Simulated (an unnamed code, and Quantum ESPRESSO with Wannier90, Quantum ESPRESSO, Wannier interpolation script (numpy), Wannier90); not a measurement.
**TiRh: Hall conductivities by two programs**

The same cell of TiRh goes through two programs. Which numbers are robust?

Method: PBE, plane waves, spinors with spin–orbit coupling; Wannier interpolation, in the unnamed code, and Quantum ESPRESSO with Wannier90.

## 1. Set-up

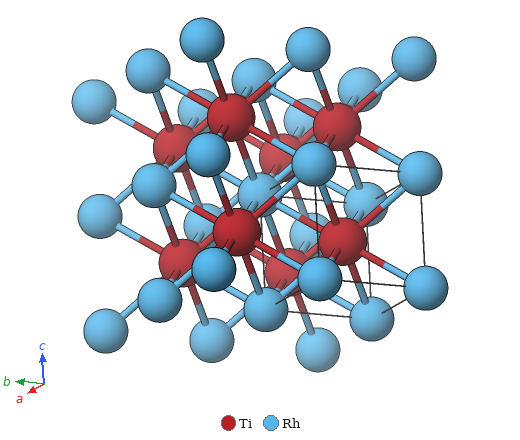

The starting structure, seen from a free direction (titanium red, rhodium blue). 2×2×2 cells are drawn. Some periodic images of atoms are drawn too.

The cell is taken from the Materials Project. The cell comes from a database of computed structures and need not be a phase that has been made.

## 2. The state with spin–orbit coupling, the unnamed code

Without spin–orbit coupling the spin Hall conductivity of a non-magnetic crystal vanishes, so the run uses two-component states. It also sets the energy scale for the windows of the Wannier step. A path through the zone is solved too, as a test for the model.

input.yaml reads:

```yaml
crystal:
  lattice:
    - [3.115202, 0.0, 0.0]
    - [0.0, 3.115202, 0.0]
    - [0.0, 0.0, 3.115202]
  atoms:
    - { symbol: Ti, position: [0.5, 0.5, 0.5] }
    - { symbol: Rh, position: [0.0, 0.0, 0.0] }
kpoints:
  mp_grid: { grid: [7, 7, 7] }
  band_path:
    path:
      - [0.0, 0.0, 0.0]
      - [0.0, 0.5, 0.0]
      - [0.5, 0.5, 0.0]
      - [0.0, 0.0, 0.0]
      - [0.5, 0.5, 0.5]
      - [0.0, 0.5, 0.0]
    npoints: 15
scf:
  occupations: { method: fermi_dirac, width: 0.05 }
  n_extra_bands: 25
  max_iter: 120
hamiltonian:
  xc: pbe
magnetization:
  noncollinear: true
  spin_orbit: true
output:
  write_bands: true
  eigenvalues: true
checkpoint:
  write: ck
```

On the command line:

```console
> dft run input.yaml --threads 2 --pin off --max-ram 6144MiB --backend cpu --events-out ev --progress --plain --runs-dir out
```

Numbers of over 12 decimals in the logs are rounded to 6 here.

The program printed:

```text
scf.n_extra_bands = 25 over 29 filled bands (N_el = 29.0): the run solves 54 bands
Engine: dft, aarch64-unknown-linux-gnu
Pseudopotentials: kind: paw_fr
Pseudopotential: Ti, paw_fr, valence charge 12, recommended cutoff 420 eV (normal), Ti.paw#standard-fr
Pseudopotential: Rh, paw_fr, valence charge 17, recommended cutoff 420 eV (normal), Rh.paw#standard-fr
Functional definition: PBE
[...]
k-point 0: bands = [... 25 lower, 15.9307, 16.1432, 16.1432, 19.1388, 19.1388, 19.1388, 19.1388, 20.7655, ... 21 higher]
  k-point 1: bands = [... 25 lower, 15.9448, 16.1677, 16.1677, 18.8462, 18.8462, 19.2396, 19.2396, 20.2200, ... 21 higher]
  k-point 2: bands = [... 25 lower, 15.8624, 16.3781, 16.3781, 18.1179, 18.1179, 19.2831, 19.2831, 19.3641, ... 21 higher]
  k-point 19: bands = [... 25 lower, 16.3211, 16.4357, 16.4357, 17.8666, 17.8666, 17.9077, 17.9077, 20.6301, ... 21 higher]
[key lines of the parts left out:]
SCF converged after 10 iterations
Magnetization: |M| = 0.0000 μB,  M = (+0.0000, +0.0000, +0.0000) μB
Free energy (F): -8905.878244 eV
Fermi energy:    18.389400 eV
```

The job ended after 9.8 s (2 threads of Arm Neoverse V2, shared host; peak memory 0.46 GiB).

Read from the output:

```
Fermi energy : 18.39 eV
```

The run, held to time reversal, converged; its Fermi energy lies at 18.39 eV on this program's zero.

## 3. The Wannier set

The dense sums are done on a tight-binding model made from this coarse mesh. The frozen window covers the Fermi energy, where the model has to be best; the outer window reaches high to give the trial orbitals states to project on.

Trial orbitals: Ti 4s, Ti 4p, Ti 3d, Rh 5s, Rh 5p and Rh 4d (36 spinor functions). The windows are counted from the Fermi energy of the run before: outer to 40.7 eV above it, frozen to 3.0 eV.

input.yaml, the sections that differ from step 2:

```yaml
kpoints:
  mp_grid: { grid: [7, 7, 7] }
checkpoint:
  read: ck
output:
  wannier:
    kmesh: [5, 5, 5]
    projections:
      - { species: Ti, l: s, shell: 4 }
      - { species: Ti, l: p, shell: 4 }
      - { species: Ti, l: d, shell: 3 }
      - { species: Rh, l: s, shell: 5 }
      - { species: Rh, l: p, shell: 5 }
      - { species: Rh, l: d, shell: 4 }
    seedname: w
    disentanglement: { window: [10.72, 59.08], frozen_window: [10.72, 21.39] }
# crystal, scf, hamiltonian, magnetization: as in step 2
```

The program printed:

```text
Ti: the file doesn't list 4p, so it is added from the neutral free atom; the dataset's partial waves leave at most 2.0e-3 of an orbital's norm unspanned inside its sphere
Rh: the file doesn't list 5p, so it is added from the neutral free atom; the dataset's partial waves leave at most 1.1e-4 of an orbital's norm unspanned inside its sphere
[...]
Crystal: 2 atoms, lattice volume = 30.231 Å³
[...]
k-point 0: bands = [... 25 lower, 15.9306, 16.1432, 16.1432, 19.1388, 19.1388, 19.1388, 19.1388, 20.7655, ... 21 higher]
  k-point 1: bands = [... 25 lower, 15.9448, 16.1676, 16.1676, 18.8462, 18.8462, 19.2397, 19.2397, 20.2200, ... 21 higher]
  k-point 2: bands = [... 25 lower, 15.8624, 16.3781, 16.3781, 18.1179, 18.1179, 19.2831, 19.2831, 19.3641, ... 21 higher]
  k-point 19: bands = [... 25 lower, 16.3211, 16.4357, 16.4357, 17.8666, 17.8666, 17.9076, 17.9076, 20.6301, ... 21 higher]
[key lines of the parts left out:]
SCF converged after 3 iterations
Magnetization: |M| = 0.0000 μB,  M = (+0.0000, +0.0000, +0.0000) μB
Free energy (F): -8905.878244 eV
Fermi energy:    18.389409 eV
```

Wall time 23 s (2 threads); peak memory 0.95 GiB; 42 s of CPU time.

The run warns that some states missed the solver's threshold; the test on the path below shows whether that reached the model.

The run wrote the overlaps, projections and energies for the next step.

## 4. Berry-phase sums

The spin Berry curvature peaks sharply where spin–orbit coupling splits states near the Fermi energy, so the sum is repeated on finer meshes, and a temperature smooths the occupation step.

A script picks the subspace from the projections, lowers the spread by a short descent, and takes spin and orbital operators from the orthonormalised projections. Pairs of states closer than 0.02 eV are damped in the spin and orbital sums (the key broadening serves the optics alone). Meshes are rounded to multiples of the Wannier mesh, and the results are averaged over the point group, which imposes its zeros and equalities. The tops of the windows are set anew from the energies on the Wannier mesh. The key l_leaves_out drops the listed p shells from the orbital operator. 

berry.in reads:

```
seed = w
model = projections
fermi_energy = 18.38940
temperature = 300
threads = 2
electrons = 13
meshes = 25 25 25  55 55 55  80 80 80
reduce_mesh = true
outer_window = 10.72 58.28
frozen_window = 10.72 21.39
subspace_iterations = 15
spread_steps = 150
start = atomic
l_leaves_out = 2 5  # p shells of the metals
broadening = 0.1
bands_file = bands.tsv
path = 0 0 0  0 0.5 0  0.5 0.5 0  0 0 0  0.5 0.5 0.5  0 0.5 0
check_window = 1.5
```

On the command line:

```console
> python berry.py berry.in
```

The program printed:

```text
Wannier interpolation of Berry-phase quantities

 bands 86, functions 36, k-points 125 (5 5 5), neighbours 6
 states in the outer window: 64 to 68; frozen: 20 to 22
 subspace: Omega_I = 28.4381 A^2 after 15 iterations; least singular value of the projections 4.56e-02; spread descent 49 steps; share on the trial orbitals 0.9885
 total spread 46.1491 A^2
   n      centre (A)                     spread (A^2)
   1    1.5576    1.5576    1.5576     1.5184
   2    1.5576    1.5576    1.5576     1.5184
   3    1.5576    1.5576    1.5576     2.0440
   4    1.5576    1.5576    1.5576     2.0440
   5    1.5576    1.5576    1.5576     2.0441
   6    1.5576    1.5576    1.5576     2.0441
[...]
sums are averaged over 96 operations of the point group (48 with time reversal)
 Fermi level of the model for 13 electrons at 300 K: 18.3824 eV (-7 meV from the typed one)

 bands on the path within 1.5 eV of the Fermi level: miss against the run's own, r.m.s. 20.9 meV, largest 100 meV (1024 levels)
 model ready after 17 s

 anomalous Hall conductivity at the Fermi level (S/cm)
   mesh            T = 0: yz          zx          xy    |  T: yz          zx          xy       seconds   points summed
   25   25   25          0.0         0.0         0.0  |         0.0         0.0         0.0      19.5     15625
   55   55   55          0.0         0.0         0.0  |         0.0         0.0         0.0       8.8      7000
   80   80   80          0.0         0.0         0.0  |         0.0         0.0         0.0      25.4     20625
 mesh 25 25 25: spin Hall z:xy x:yz y:zx     402.3     402.3     402.3; orbital    1923.2    1923.2    1923.2; Nernst   0.000   0.000   0.000
 mesh 55 55 55: spin Hall z:xy x:yz y:zx     394.6     394.6     394.6; orbital    1929.0    1929.0    1929.0; Nernst   0.000   0.000   0.000
 mesh 80 80 80: spin Hall z:xy x:yz y:zx     395.5     395.5     395.5; orbital    1933.9    1933.9    1933.9; Nernst   0.000   0.000   0.000
 largest part removed by the averaging on the shifted mesh 25 25 25 (noise of model and mesh): ahc 0, shc 10, ohc 62

 at the Fermi level, T = 300 K: states below 13.000, density of states 2.839 /eV a cell
[...]
plasma energies xx yy zz (eV):    5.819    5.819    5.819
[...]
spin Hall conductivity ((hbar/e) S/cm); rows current, columns field
   x         0.0        0.0        0.0
             0.0        0.0      395.5
             0.0     -395.5        0.0
   y         0.0        0.0     -395.5
             0.0        0.0        0.0
           395.5        0.0        0.0
   z         0.0      395.5        0.0
          -395.5        0.0        0.0
             0.0        0.0        0.0
 orbital (atom-centred) Hall conductivity ((hbar/e) S/cm); rows current, columns field
   x         0.0        0.0        0.0
             0.0        0.0     1933.9
             0.0    -1933.9        0.0
   y         0.0        0.0    -1933.9
             0.0        0.0        0.0
          1933.9        0.0        0.0
   z         0.0     1933.9        0.0
         -1933.9        0.0        0.0
             0.0        0.0        0.0
[...]
done after 71 s
```

Run time: 71 s. Hardware: 2 threads; peak memory 0.58 GiB.

The model follows the run's bands within 1.5 eV of the Fermi energy to 21 meV r.m.s. and 100 meV at worst, inside the 50 and 400 meV that were set as limits.

On the meshes from coarse to fine the spin Hall component z:xy at 300 K reads 402, 395 and 396 (hbar/e) S/cm. The last step changes it by under 1 %, so at the Fermi energy the sum has settled for this model.

T = 300 K, mesh [80, 80, 80]. Table of spin Hall conductivity, z:xy = x:yz = y:zx by shift of the Fermi energy, zero at the neutral filling:

| shift of the Fermi energy (eV) | spin Hall conductivity, z:xy = x:yz = y:zx ((hbar/e) S/cm) |
| --- | --- |
| -1.50 | 40.5 |
| -1.25 | 37 |
| -1.00 | 56.1 |
| -0.75 | 33.2 |
| -0.50 | -12.4 |
| -0.25 | 447 |
| 0.00 | 395 |
| 0.25 | 351 |
| 0.50 | 74.2 |
| 0.75 | 285 |
| 1.00 | 229 |
| 1.25 | -49.2 |
| 1.50 | -61.8 |

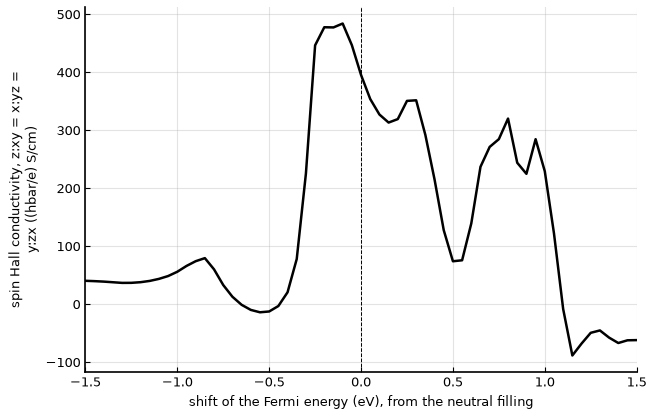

Spin Hall conductivity, z:xy = x:yz = y:zx against shift of the Fermi energy.

## 5. The state with spin–orbit coupling, Quantum ESPRESSO

The second program starts from the same cell.

scf.in reads:

```
&control
  calculation = 'scf', prefix = 'w', outdir = './tmp', pseudo_dir = './pseudo'
/
&system
  ibrav = 0, nat = 2, ntyp = 2
  ecutwfc = 75
  occupations = 'smearing', smearing = 'fd', degauss = 0.003675
  nbnd = 55
  noncolin = .true., lspinorb = .true.
/
&electrons
  conv_thr = 1e-09, mixing_beta = 0.4, mixing_mode = 'plain', electron_maxstep = 100
/
CELL_PARAMETERS angstrom
 3.11520200 0.00000000 0.00000000
 0.00000000 3.11520200 0.00000000
 0.00000000 0.00000000 3.11520200
ATOMIC_SPECIES
 Ti 1.0 Ti.upf
 Rh 1.0 Rh.upf
ATOMIC_POSITIONS crystal
 Ti 0.50000000 0.50000000 0.50000000
 Rh 0.00000000 0.00000000 0.00000000
K_POINTS automatic
 7 7 7 0 0 0
```

On the command line:

```console
> OMP_NUM_THREADS=1 mpirun -n 2 pw.x -nk 2 -in scf.in > scf.out
```

The program printed:

```text
[excerpt: banner, timings and solver notes left out]
Program PWSCF v.7.5 starts
     bravais-lattice index     =            0
     lattice parameter (alat)  =       5.8869  a.u.
     unit-cell volume          =     204.0118 (a.u.)^3
     number of atoms/cell      =            2
     number of atomic types    =            2
     number of electrons       =        29.00
     number of Kohn-Sham states=           55
[...]
Called by electrons:
     Called by c_bands:
     Called by *egterg:
     Called by h_psi:
                                        0.00s GPU  (     353 calls)
     General routines
     Parallel routines
=------------------------------------------------------------------------------=
   JOB DONE.
=------------------------------------------------------------------------------=
=------------------------------------------------------------------------------=
   JOB DONE.
=------------------------------------------------------------------------------=
[key lines of the parts left out:]
!    total energy              =    -353.36585071 Ry
the Fermi energy is    18.5409 ev
convergence has been achieved in  11 iterations
```

Read from the output:

```
Fermi energy : 18.54 eV
```

The run, held to time reversal, converged; its Fermi energy lies at 18.54 eV on this program's zero.

## 6. Non-self-consistent run

This interface needs every point of a uniform mesh, without symmetry, and many empty states for the outer window.

nscf.in reads:

```
&control
  calculation = 'nscf', prefix = 'w', outdir = './tmp', pseudo_dir = './pseudo', verbosity = 'low'
/
&system
  ibrav = 0, nat = 2, ntyp = 2
  ecutwfc = 75
  occupations = 'smearing', smearing = 'fd', degauss = 0.003675
  nbnd = 90
  noncolin = .true., lspinorb = .true.
  nosym = .true., noinv = .true.
/
&electrons
  conv_thr = 1e-09, mixing_beta = 0.4, mixing_mode = 'plain', electron_maxstep = 100, diago_full_acc = .true.
/
CELL_PARAMETERS angstrom
 3.11520200 0.00000000 0.00000000
 0.00000000 3.11520200 0.00000000
 0.00000000 0.00000000 3.11520200
ATOMIC_SPECIES
 Ti 1.0 Ti.upf
 Rh 1.0 Rh.upf
ATOMIC_POSITIONS crystal
 Ti 0.50000000 0.50000000 0.50000000
 Rh 0.00000000 0.00000000 0.00000000
K_POINTS crystal
125
 0.0000000000 0.0000000000 0.0000000000 0.00800000
 0.0000000000 0.0000000000 0.2000000000 0.00800000
 0.0000000000 0.0000000000 0.4000000000 0.00800000
 ... (the rest of the uniform mesh)
```

On the command line:

```console
> OMP_NUM_THREADS=1 mpirun -n 2 pw.x -nk 2 -in nscf.in > nscf.out
```

The program printed:

```text
[excerpt: banner, timings and solver notes left out]
[banner, memory and clock lines left out]
     bravais-lattice index     =            0
     lattice parameter (alat)  =       5.8869  a.u.
     unit-cell volume          =     204.0118 (a.u.)^3
     number of atoms/cell      =            2
     number of atomic types    =            2
     number of electrons       =        29.00
     number of Kohn-Sham states=           90
     kinetic-energy cutoff     =      75.0000  Ry
     charge density cutoff     =     300.0000  Ry
[...]
Dense  grid:    17845 G-vectors     FFT dimensions: (  36,  36,  36)
     The potential is recalculated from file :
     ./tmp/w.save/charge-density
     Starting wfcs are   40 randomized atomic wfcs +   50 random wfcs
     Band Structure Calculation
     End of band structure calculation
     Number of k-points >= 100: set verbosity='high' to print the bands.
     the Fermi energy is    18.6293 ev
     (compare with:    18.5409 eV, computed in scf)
     XML data file, pseudopotentials, collected wavefunctions
                                        0.00s GPU  (    2316 calls)
                                        0.00s GPU  (    2316 calls)
```

## 7. The interface to Wannier90

Overlaps between neighbouring points give spreads and the position operator; the spin matrices serve the spin current.

pw2wan.in reads:

```
&inputpp
  outdir = './tmp', prefix = 'w', seedname = 'w'
  write_mmn = .true., write_amn = .true., write_spn = .true., spn_formatted = .true.
/
```

On the command line:

```console
> OMP_NUM_THREADS=1 mpirun -n 2 pw2wannier90.x -in pw2wan.in > pw2wannier90.out
```

The program printed:

```text
[excerpt: banner, timings and solver notes left out]
[banner, memory and clock lines left out]
     Reading nscf_save data
     ./tmp/w.save/
     IMPORTANT: XC functional enforced from input :
     Exchange-correlation= PBE
                           (   1   4   3   4   0   0   0)
     Any further DFT definition will be discarded
     Please, verify this is what you really want
     Reading collected, re-writing distributed wavefunctions
      Spin CASE ( non-collinear )
  Wannier mode is: standalone
  -----------------
  *** Reading nnkp
  -----------------
[...]
0.500000    0.500000    0.500000  1  1  1    1.000000
[... cut ...]
  *** Compute  A projections
  Number of local k points =      125
  AMN calculated
  ---------------
  *** Compute  M
  ---------------
  Number of local k points =      125
  MMN calculated
  ------------------
  *** Compute  Spin
  ------------------
  Number of local k points =      125
  SPIN calculated
  *** Orbital terms are not computed
  *** SHC terms are not computed
  ----------------
  *** Write bands
  ----------------
  *** Plot info is not printed
  *** Parity info is not printed
  ------------
  *** Stop pp
  ------------
     Internal routines:
     Internal routines:
```

## 8. Wannier90

The subspace is chosen for smoothness across the zone with the frozen states kept; with no localisation steps the functions are the projections of the trial orbitals on that subspace.

w.win reads:

```
num_wann = 36
num_bands = 74
exclude_bands = 1-16
dis_win_max = 61.88
dis_froz_max = 21.54
dis_num_iter = 100
dis_conv_tol = 1e-7
dis_mix_ratio = 0.8
num_iter = 0
conv_tol = 1e-6
conv_window = 4
num_print_cycles = 50
guiding_centres = true
spinors = true
spn_formatted = true
write_u_matrices = true
begin projections
f=0.500000,0.500000,0.500000:s;p;d
f=0.000000,0.000000,0.000000:s;p;d
end projections
begin unit_cell_cart
ang
 3.11520200 0.00000000 0.00000000
 0.00000000 3.11520200 0.00000000
 0.00000000 0.00000000 3.11520200
end unit_cell_cart
begin atoms_frac
Ti 0.50000000 0.50000000 0.50000000
Rh 0.00000000 0.00000000 0.00000000
end atoms_frac
mp_grid = 5 5 5
begin kpoints
 0.0000000000 0.0000000000 0.0000000000
 0.0000000000 0.0000000000 0.2000000000
 0.0000000000 0.0000000000 0.4000000000
 ... (the rest of the uniform mesh)
end kpoints
```

On the command line:

```console
> OMP_NUM_THREADS=1 mpirun -n 2 wannier90.x w > wannier90.out
```

The program printed:

```text
[excerpt: banners, tables of k-points and intermediate centres left out]
                                    SYSTEM
                                    ------
                              Lattice Vectors (Ang)
                    a_1     3.115202   0.000000   0.000000
                    a_2     0.000000   3.115202   0.000000
                    a_3     0.000000   0.000000   3.115202
                   Unit Cell Volume:      30.23143  (Ang^3)
                        Reciprocal-Space Vectors (Ang^-1)
                    b_1     2.016943   0.000000   0.000000
[...]
 All done: wannier90 exiting
```

Read from the output:

```
gauge-invariant spread : 27.19 Å²
diagonal spread        : 5.26e-5 Å²
off-diagonal spread    : 19.72 Å²
total spread           : 46.91 Å²
```

Interpolated by postw90 (geninterp) along a path through the zone, the model misses the run's bands near the Fermi energy by 16 meV r.m.s. (52 meV at most).

(Continued in part 2 of 2.)

[Logs and program files are shortened in this print: banners, set-up blocks, solver, clock and traceback lines can be left out without a mark of their own.]

[Logs are printed without paths, hosts, clocks, repeated set-up lines and the standing remarks that a program may print on its own settings, such as how far it seeks lower states.]

[Hosts, paths, dates, database ids (printed as entryN), source tags and the programs' standing remarks are cut or masked in the printed files.]

[Where a cell is said to come from a database of computed structures, the database is the Materials Project.]

[Lattice constants of own cells that a recipe calls measured were typed without a cited source.]
